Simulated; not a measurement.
# Hg: how the settings move a single-point run

How sensitive is a single-point run of Hg to its settings? A reference run comes first, then four runs with altered input.

Computed with an electronic-structure code (reference: DFT, HSE06, plane waves, PAW, unless a step's input says otherwise).

2 further runs of the same task are left out: 2 that didn't finish.

**1. The system as given**

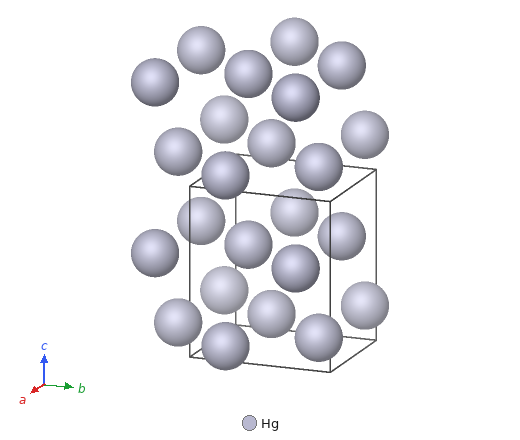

Start, viewed slightly off an axis; mercury light grey. 2×1×2 cells are drawn. The cell drawn here is the conventional one.

Structure file:

```xyz
2
Lattice="2.9929 0.0000 0.5031 0.0000 5.4873 0.0000 -1.0450 0.0000 2.8493" Properties=species:S:1:pos:R:3 pbc="T T T"
Hg    1.4603    1.3718    2.5152
Hg    0.4876    4.1155    0.8372
```

**2. Reference**

File input.yaml:

```yaml
crystal:
  lattice:
    - [2.9929193543, 0.0, 0.5030855633]
    - [0.0, 5.4873307328, 0.0]
    - [-1.0450055993, 0.0, 2.8492810843]
  atoms:
    - { symbol: Hg, position: [0.7498951508, 0.25, 0.7503337863] }
    - { symbol: Hg, position: [0.2501048492, 0.75, 0.2496662137] }
kpoints:
  mp_grid: { grid: [4, 2, 4] }
hamiltonian:
  xc: hse06
scf:
  occupations: { method: fermi_dirac, width: 0.02 }
  n_extra_bands: 4
output:
  forces: true
  stress: true
  eigenvalues: true
  write_density: true
  write_potential: true
  elf: true
  volumetric_format: npy
```

On the command line:

```bash
dft run input.yaml --threads 4 --pin off --max-ram 4608MiB --backend cpu --events-out ev --progress --plain --runs-dir out
```

Standard output, cut to the lines that bear on the results:

```text
Warning: output.stress: scf.convergence.dr2_threshold = 1e-7 eV (the SCF's general default) is looser than the 2e-10 eV advised for a printed stress (1e-10 eV for each atom of the cell: 2). What an SCF threshold leaves in a stress goes as its square root, and in the free energy as the [...]
Warning: output.stress: scf.exx.energy_threshold = 1e-6 eV is looser than the 2e-8 eV advised for a stress under a hybrid functional (1e-8 eV for each atom of the cell: 2). Every SCF of the exchange loop can meet its threshold on dr2 while the loop round them stops early: no threshold on [...]
Warning: RAYON_NUM_THREADS=4 ignored (pool sized by the plan → 4); use --threads N
scf.n_extra_bands = 4 over 20 filled bands (N_el = 40.0): the run solves 24 bands
[...]
Pseudopotentials: kind: paw
Pseudopotential: Hg, paw, valence charge 20, recommended cutoff 420 eV (normal), Hg.paw
Functional definition: HSE06
[...]
Crystal: 2 atoms, lattice volume = 49.679 Å³
Basis set: ecut = 420 eV, 951 PW (Γ), exchange–correlation on 48×80×48 points (8 copies of the dense FFT grid, shifted against one another)
Bands: 24, of which v1, the nominal top of the filled ones, is band 20 counted from 1 (19 counted from 0)
Symmetry: 4 space group operations
Space group: P21/m (ITA 11), of the structure as read, at distance tolerance 3.7e-5 Å
k-points: 20 of 32
[...]
SCF iter   1: F=—  HF=-27626.741844 eV  |F-HF|=—  |Δ(HF+E_count)|=         —  Δρ=3.10e-3  dr2=2.38e-3  ethr=1.77e-3  ⟨swp⟩=8.5  Hψ=1935  notcnv=0
[...]
Frozen-core exchange: fock
[...]
SCF 2 stopped early in 8 iterations: F = -27633.259486 eV  dr2 = 9.89e-7
[...]
hybrid outer 1: dexx = +8.156e-3 eV, tail = 4.27e-5 eV
[...]
Frozen-core exchange: fock
[...]
hybrid outer 2: dexx = +6.376e-5 eV, tail = 1.14e-6 eV, Δε = 8.85e-3 eV (about 6.91e-3 eV left of the loop's levels), ΔF = 4.48e-5 eV/Å (tail 7.34e-4)
[...]
Frozen-core exchange: fock
[...]
SCF iter   6: F=-27633.259645 eV  HF=-27633.259645 eV  |F-HF|=1.46e-11  |Δ(HF+E_count)|=   6.16e-9  Δρ=1.84e-7  dr2=3.13e-11  ethr=1.69e-12 (applied; sched 1.00e-12)  ⟨swp⟩=4.0  Hψ=1343  notcnv=0
[...]
hybrid outer 3: dexx = +5.725e-7 eV, tail = 5.73e-9 eV, Δε = 8.13e-4 eV (about 5.95e-4 eV left of the loop's levels), ΔF = 1.79e-5 eV/Å (tail 1.98e-5)
at 9 of the mixer's solves, all of them in the SCFs whose states led to this one, it left a direction of its history that read negative out of its fit and stepped the other way along it
hybrid SCF converged: 3 outer / 42 inner (+6 warm-up), last move |dexx| = 5.72e-7 eV, tail = 5.73e-9 eV
Stability not checked: this state was not tested for a lower state beside it, because the functional holds exact exchange (a hybrid, or Hartree-Fock), whose exchange loop this test does not read (fock_operator; see scf.lower_state_search)
Free energy (F): -27633.259645 eV
Frozen-core exchange: fock
[...]
E sigma→0 (E₀):  -27633.258092 eV
Entropy (-TS):   -0.003106 eV (-1.553 meV/atom)
Fermi energy:    12.702966 eV
[...]
--- Forces (eV/Å), atoms counted from 1 ---
  atom   1  Hg     0.00010097     0.00000000    -0.00032154
  atom   2  Hg    -0.00010097     0.00000000     0.00032154
[...]
--- Stress (GPa, compression-positive) ---
        3.320540       0.000000      -0.654314
        0.000000       3.300608       0.000000
       -0.654315       0.000000       1.741127
  P = ⅓ Tr σ = 2.7874 GPa (27.874 kbar)
--- Band table (eV; the first three rows and the last of 20) ---
  k-point 0: bands = ["-105.9827", "-105.9823", "-53.1613", "-53.1428", "-53.1375", "-53.1311", "-53.1265", "-53.1254", "4.0223", "4.4659", "4.4772", "4.8040", "5.3622", "5.6932", "6.1012", "6.4228", "6.4839", "6.5005", "6.6623", "11.0316", "12.1502", "24.1562", "24.2518", "27.2478"]
[...]
```

It took 13 s on 4 threads of Arm Neoverse V1, shared host; peak memory 0.72 GiB.

**3. Variant: xc pbe0**

input.yaml, as its differences from that of step 2:

```diff
@@ -11,3 +11,3 @@
 hamiltonian:
-  xc: hse06
+  xc: pbe0
 scf:
@@ -19,5 +19 @@
   eigenvalues: true
-  write_density: true
-  write_potential: true
-  elf: true
-  volumetric_format: npy
```

On the command line:

```bash
dft run input.yaml --threads 4 --pin off --max-ram 4608MiB --backend cpu --events-out ev --progress --plain --runs-dir out
```

Standard output, cut to the lines that bear on the results:

```text
Warning: output.stress: scf.convergence.dr2_threshold = 1e-7 eV (the SCF's general default) is looser than the 2e-10 eV advised for a printed stress (1e-10 eV for each atom of the cell: 2). What an SCF threshold leaves in a stress goes as its square root, and in the free energy as the [...]
Warning: output.stress: scf.exx.energy_threshold = 1e-6 eV is looser than the 2e-8 eV advised for a stress under a hybrid functional (1e-8 eV for each atom of the cell: 2). Every SCF of the exchange loop can meet its threshold on dr2 while the loop round them stops early: no threshold on [...]
Warning: RAYON_NUM_THREADS=4 ignored (pool sized by the plan → 4); use --threads N
scf.n_extra_bands = 4 over 20 filled bands (N_el = 40.0): the run solves 24 bands
[...]
[... 2 set-up lines as earlier in the session ...]
Functional definition: PBE0
[...]
Crystal: 2 atoms, lattice volume = 49.679 Å³
Basis set: ecut = 420 eV, 951 PW (Γ), exchange–correlation on 48×80×48 points (8 copies of the dense FFT grid, shifted against one another)
[...]
Frozen-core exchange: fock
[...]
SCF iter  13: F=-27627.414023 eV  HF=-27627.414023 eV  |F-HF|=0.00e0  |Δ(HF+E_count)|=  1.09e-11  Δρ=3.72e-8  dr2=6.83e-13  ethr=1.09e-12 (applied; sched 1.00e-12)  ⟨swp⟩=2.1  Hψ=885  notcnv=0
[...]
hybrid outer 3: dexx = +4.437e-6 eV, tail = 4.67e-9 eV, Δε = 5.53e-2 eV (about 1.50e-3 eV left of the loop's levels), ΔF = 3.35e-5 eV/Å (tail 5.21e-6)
hybrid SCF converged: 3 outer / 25 inner (+6 warm-up), last move |dexx| = 4.44e-6 eV, tail = 4.67e-9 eV
Stability not checked: this state was not tested for a lower state beside it, because the functional holds exact exchange (a hybrid, or Hartree-Fock), whose exchange loop this test does not read (fock_operator; see scf.lower_state_search)
Free energy (F): -27627.414023 eV
Frozen-core exchange: fock
[...]
E sigma→0 (E₀):  -27627.413156 eV
Entropy (-TS):   -0.001733 eV (-0.866 meV/atom)
Fermi energy:    12.708419 eV
[...]
--- Forces (eV/Å), atoms counted from 1 ---
  atom   1  Hg     0.00010881     0.00000000    -0.00018685
  atom   2  Hg    -0.00010881     0.00000000     0.00018685
[...]
--- Stress (GPa, compression-positive) ---
        4.013422       0.000000      -0.306890
        0.000000       3.484506       0.000000
       -0.306890       0.000000       0.716508
  P = ⅓ Tr σ = 2.7381 GPa (27.381 kbar)
--- Band table (eV; the first three rows and the last of 20) ---
[... band rows left out ...]
[...]
```

Wall time 10 s (4 threads of Arm Neoverse V1, shared host); peak memory 0.71 GiB.

Total energies don't compare across a change of functional; pressure, gap, moments and forces, where computed, barely move.

**4. Changed: exchange pbe, correlation pbe, coeff 0.35, omega 0.3**

input.yaml, as its differences from that of step 2:

```diff
@@ -11,3 +11,3 @@
 hamiltonian:
-  xc: hse06
+  xc: { exchange: pbe, correlation: pbe, exx: { coeff: 0.35, omega: 0.3 } }
 scf:
@@ -19,5 +19 @@
   eigenvalues: true
-  write_density: true
-  write_potential: true
-  elf: true
-  volumetric_format: npy
```

On the command line:

```bash
dft run input.yaml --threads 4 --pin off --max-ram 4608MiB --backend cpu --events-out ev --progress --plain --runs-dir out
```

Standard output, cut to the lines that bear on the results:

```text
Warning: output.stress: scf.convergence.dr2_threshold = 1e-7 eV (the SCF's general default) is looser than the 2e-10 eV advised for a printed stress (1e-10 eV for each atom of the cell: 2). What an SCF threshold leaves in a stress goes as its square root, and in the free energy as the [...]
Warning: output.stress: scf.exx.energy_threshold = 1e-6 eV is looser than the 2e-8 eV advised for a stress under a hybrid functional (1e-8 eV for each atom of the cell: 2). Every SCF of the exchange loop can meet its threshold on dr2 while the loop round them stops early: no threshold on [...]
Warning: RAYON_NUM_THREADS=4 ignored (pool sized by the plan → 4); use --threads N
scf.n_extra_bands = 4 over 20 filled bands (N_el = 40.0): the run solves 24 bands
[...]
[... 2 set-up lines as earlier in the session ...]
Functional definition: unnamed
[...]
Crystal: 2 atoms, lattice volume = 49.679 Å³
Basis set: ecut = 420 eV, 951 PW (Γ), exchange–correlation on 48×80×48 points (8 copies of the dense FFT grid, shifted against one another)
[...]
Frozen-core exchange: fock
[...]
SCF iter   2: F=-27635.881617 eV  HF=-27635.881617 eV  |F-HF|=9.17e-10  |Δ(HF+E_count)|=   1.05e-9  Δρ=4.65e-6  dr2=2.12e-9  ethr=2.93e-11  ⟨swp⟩=3.0  Hψ=1107  notcnv=0
[...]
hybrid outer 3: dexx = +7.579e-9 eV, tail = 5.18e-9 eV, Δε = 5.53e-4 eV (about 1.20e-4 eV left of the loop's levels), ΔF = 2.36e-5 eV/Å (tail 2.71e-4)
hybrid SCF converged: 3 outer / 18 inner (+6 warm-up), last move |dexx| = 7.58e-9 eV, tail = 5.18e-9 eV
Stability not checked: this state was not tested for a lower state beside it, because the functional holds exact exchange (a hybrid, or Hartree-Fock), whose exchange loop this test does not read (fock_operator; see scf.lower_state_search)
Free energy (F): -27635.881617 eV
Frozen-core exchange: fock
[...]
E sigma→0 (E₀):  -27635.880538 eV
Entropy (-TS):   -0.002158 eV (-1.079 meV/atom)
Fermi energy:    12.729436 eV
[...]
--- Forces (eV/Å), atoms counted from 1 ---
  atom   1  Hg     0.00003881     0.00000000    -0.00033936
  atom   2  Hg    -0.00003881     0.00000000     0.00033936
[...]
--- Stress (GPa, compression-positive) ---
        3.084718       0.000000      -0.305618
        0.000000       1.291340       0.000000
       -0.305618       0.000000       2.736951
  P = ⅓ Tr σ = 2.3710 GPa (23.710 kbar)
--- Band table (eV; the first three rows and the last of 20) ---
[... band rows left out ...]
[...]
```

It took 9.9 s on 4 threads of Arm Neoverse V1, shared host; peak memory 0.69 GiB.

A change of functional puts the total energy on another scale; the pressure goes from 2.8 to 2.4 GPa.

**5. Variant: exchange pbe, correlation pbe, coeff 0.3, omega 0.3**

input.yaml, as its differences from that of step 2:

```diff
@@ -11,3 +11,3 @@
 hamiltonian:
-  xc: hse06
+  xc: { exchange: pbe, correlation: pbe, exx: { coeff: 0.3, omega: 0.3 } }
 scf:
@@ -19,5 +19 @@
   eigenvalues: true
-  write_density: true
-  write_potential: true
-  elf: true
-  volumetric_format: npy
```

On the command line:

```bash
dft run input.yaml --threads 4 --pin off --max-ram 4608MiB --backend cpu --events-out ev --progress --plain --runs-dir out
```

Standard output, cut to the lines that bear on the results:

```text
Warning: output.stress: scf.convergence.dr2_threshold = 1e-7 eV (the SCF's general default) is looser than the 2e-10 eV advised for a printed stress (1e-10 eV for each atom of the cell: 2). What an SCF threshold leaves in a stress goes as its square root, and in the free energy as the [...]
Warning: output.stress: scf.exx.energy_threshold = 1e-6 eV is looser than the 2e-8 eV advised for a stress under a hybrid functional (1e-8 eV for each atom of the cell: 2). Every SCF of the exchange loop can meet its threshold on dr2 while the loop round them stops early: no threshold on [...]
Warning: RAYON_NUM_THREADS=4 ignored (pool sized by the plan → 4); use --threads N
scf.n_extra_bands = 4 over 20 filled bands (N_el = 40.0): the run solves 24 bands
[...]
[... 3 set-up lines as earlier in the session ...]
[...]
Crystal: 2 atoms, lattice volume = 49.679 Å³
Basis set: ecut = 420 eV, 951 PW (Γ), exchange–correlation on 48×80×48 points (8 copies of the dense FFT grid, shifted against one another)
[...]
hybrid outer 1: dexx = +1.327e-2 eV, tail = 8.58e-5 eV
[...]
Frozen-core exchange: fock
[...]
SCF iter   6: F=-27634.555843 eV  HF=-27634.555843 eV  |F-HF|=3.53e-10  |Δ(HF+E_count)|=  6.33e-10  Δρ=9.20e-7  dr2=4.32e-10  ethr=6.48e-12  ⟨swp⟩=3.1  Hψ=966  notcnv=0
[...]
hybrid outer 2: dexx = +1.640e-6 eV, tail = 6.85e-8 eV, Δε = 1.64e-3 eV (about 6.24e-5 eV left of the loop's levels), ΔF = 5.70e-4 eV/Å (tail 2.40e-4)
hybrid SCF converged: 2 outer / 12 inner (+6 warm-up), last move |dexx| = 1.64e-6 eV, tail = 6.85e-8 eV
Stability not checked: this state was not tested for a lower state beside it, because the functional holds exact exchange (a hybrid, or Hartree-Fock), whose exchange loop this test does not read (fock_operator; see scf.lower_state_search)
Free energy (F): -27634.555843 eV
Frozen-core exchange: fock
[...]
E sigma→0 (E₀):  -27634.554342 eV
Entropy (-TS):   -0.003003 eV (-1.501 meV/atom)
Fermi energy:    12.726507 eV
[...]
--- Forces (eV/Å), atoms counted from 1 ---
  atom   1  Hg     0.00008244     0.00000000    -0.00034186
  atom   2  Hg    -0.00008244     0.00000000     0.00034186
[...]
--- Stress (GPa, compression-positive) ---
        3.213399       0.000000      -0.463061
        0.000000       2.010322       0.000000
       -0.463061       0.000000       2.682590
  P = ⅓ Tr σ = 2.6354 GPa (26.354 kbar)
--- Band table (eV; the first three rows and the last of 20) ---
[... band rows left out ...]
[...]
```

Run time: 9 s. Hardware: 4 threads of Arm Neoverse V1, shared host; peak memory 0.68 GiB.

After a change of functional the difference of the totals has no physical meaning; pressure, gap, moments and forces, where computed, barely move.

**6. Changed: xc_grid 1**

input.yaml, as its differences from that of step 2:

```diff
@@ -19,5 +19,3 @@
   eigenvalues: true
-  write_density: true
-  write_potential: true
-  elf: true
-  volumetric_format: npy
+basis:
+  xc_grid: 1
```

On the command line:

```bash
dft run input.yaml --threads 4 --pin off --max-ram 4608MiB --backend cpu --events-out ev --progress --plain --runs-dir out
```

Standard output, cut to the lines that bear on the results:

```text
Warning: output.stress: scf.convergence.dr2_threshold = 1e-7 eV (the SCF's general default) is looser than the 2e-10 eV advised for a printed stress (1e-10 eV for each atom of the cell: 2). What an SCF threshold leaves in a stress goes as its square root, and in the free energy as the [...]
Warning: output.stress: scf.exx.energy_threshold = 1e-6 eV is looser than the 2e-8 eV advised for a stress under a hybrid functional (1e-8 eV for each atom of the cell: 2). Every SCF of the exchange loop can meet its threshold on dr2 while the loop round them stops early: no threshold on [...]
Warning: RAYON_NUM_THREADS=4 ignored (pool sized by the plan → 4); use --threads N
scf.n_extra_bands = 4 over 20 filled bands (N_el = 40.0): the run solves 24 bands
[...]
[... 3 set-up lines as earlier in the session ...]
[...]
Crystal: 2 atoms, lattice volume = 49.679 Å³
Basis set: ecut = 420 eV, 951 PW (Γ)
Bands: 24, of which v1, the nominal top of the filled ones, is band 20 counted from 1 (19 counted from 0)
[... 1 set-up line as earlier in the session ...]
[...]
hybrid outer 3: dexx = +5.395e-7 eV, tail = 5.05e-9 eV, Δε = 7.89e-4 eV (about 5.19e-4 eV left of the loop's levels), ΔF = 6.16e-5 eV/Å (tail 6.13e-5)
at 7 of the mixer's solves, all of them in the SCFs whose states led to this one, it left a direction of its history that read negative out of its fit and stepped the other way along it
hybrid SCF converged: 3 outer / 37 inner (+6 warm-up), last move |dexx| = 5.39e-7 eV, tail = 5.05e-9 eV
Stability not checked: this state was not tested for a lower state beside it, because the functional holds exact exchange (a hybrid, or Hartree-Fock), whose exchange loop this test does not read (fock_operator; see scf.lower_state_search)
Free energy (F): -27633.259646 eV
Frozen-core exchange: fock
[...]
E sigma→0 (E₀):  -27633.258093 eV
Entropy (-TS):   -0.003106 eV (-1.553 meV/atom)
Fermi energy:    12.702969 eV
[...]
--- Forces (eV/Å), atoms counted from 1 ---
  atom   1  Hg     0.00006484     0.00000000    -0.00029187
  atom   2  Hg    -0.00006484     0.00000000     0.00029187
[...]
--- Stress (GPa, compression-positive) ---
        3.320805       0.000000      -0.654160
        0.000000       3.300650       0.000000
       -0.654160       0.000000       1.740768
  P = ⅓ Tr σ = 2.7874 GPa (27.874 kbar)
--- Band table (eV; the first three rows and the last of 20) ---
[... band rows left out ...]
[...]
```

Run time: 12 s. Hardware: 4 threads of Arm Neoverse V1, shared host; peak memory 0.71 GiB.

Changing the numerical grids hardly moves the energy: 0.0 meV/atom.

**7. Side by side**

```
                                                    run     ending   energy change  pressure (GPa)  gap (eV)  force (eV/Å)  cycles   time
                                              reference  converged               0             2.8      0.00          0.00      48   13 s
                                             1: xc pbe0  converged  not comparable             2.7      0.00          0.00      31   10 s
2: exchange pbe, correlation pbe, coeff 0.35, omega 0.3  converged  not comparable             2.4      0.00          0.00      24  9.9 s
 3: exchange pbe, correlation pbe, coeff 0.3, omega 0.3  converged  not comparable             2.6      0.00          0.00      18    9 s
                                           4: xc_grid 1  converged    0.0 meV/atom             2.8      0.00          0.00      43   12 s
```

Times don't compare one to one where runs were asked for different outputs or read a saved state (see the inputs); cycles may leave out searches for a lower state.

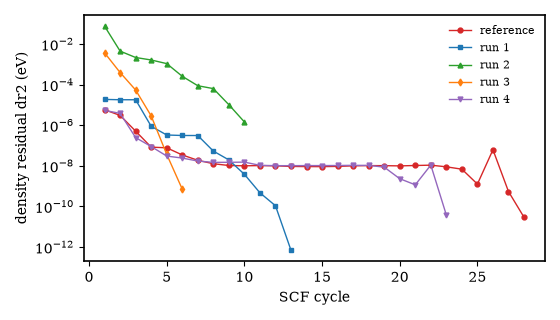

Residual by cycle in the longest SCF loop of each run; runs are numbered as in the table.

What this shows: «xc_grid 1» leaves the energy as it was.
